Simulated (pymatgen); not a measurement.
# AlPO₄: X-ray and neutron lines compared

AlPO₄ (space group I4̄, No. 82); a = 4.850 Å and c = 6.600 Å. Both patterns were computed from this one structure by kinematic theory, for X-rays of 0.3542 Å and neutrons of 2.52 Å (nuclear scattering alone). The axis d doesn’t depend on the wavelength, so lines of the same planes stand at the same place.

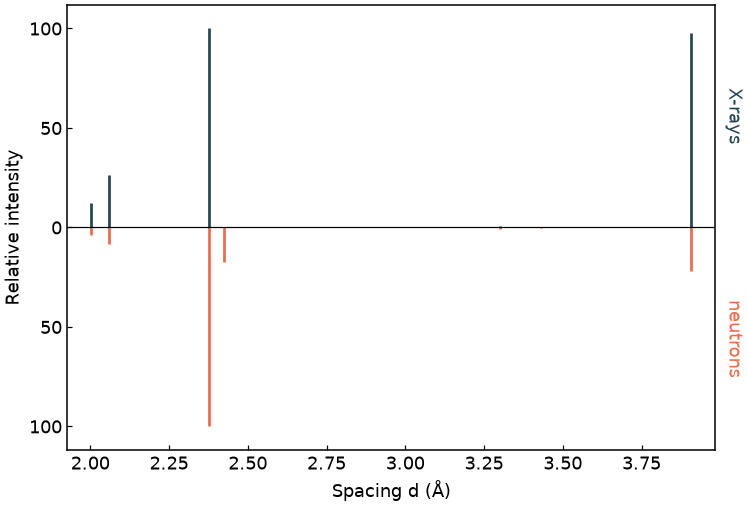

(112), at d = 2.378 Å, is the strongest line with both in the range shown. (101) goes from 98 % with X-rays to 22 % with neutrons. X-rays scatter from electrons, so P with 15 of them outweighs O with 8, and the atoms' scattering falls off towards small d. Neutrons scatter from nuclei, without such a fall-off, and with scattering lengths that have nothing to do with the number of electrons: 5.1 fm for P, 3.4 fm for Al and 5.8 fm for O. The X-ray pattern was computed with the atoms at rest, the neutron pattern with B factors of 0.5 to 0.8 Å². Both patterns are scaled to their strongest line in the range shown; lines under about 0.5 % are missing.

What the underlying runs cost (pymatgen, AlPO4), all on 1 thread of Arm Neoverse V2, shared host:

| run | wall time |
| --- | --- |
| X-ray powder pattern | 1.2 s |
| neutron powder pattern | 1.2 s |
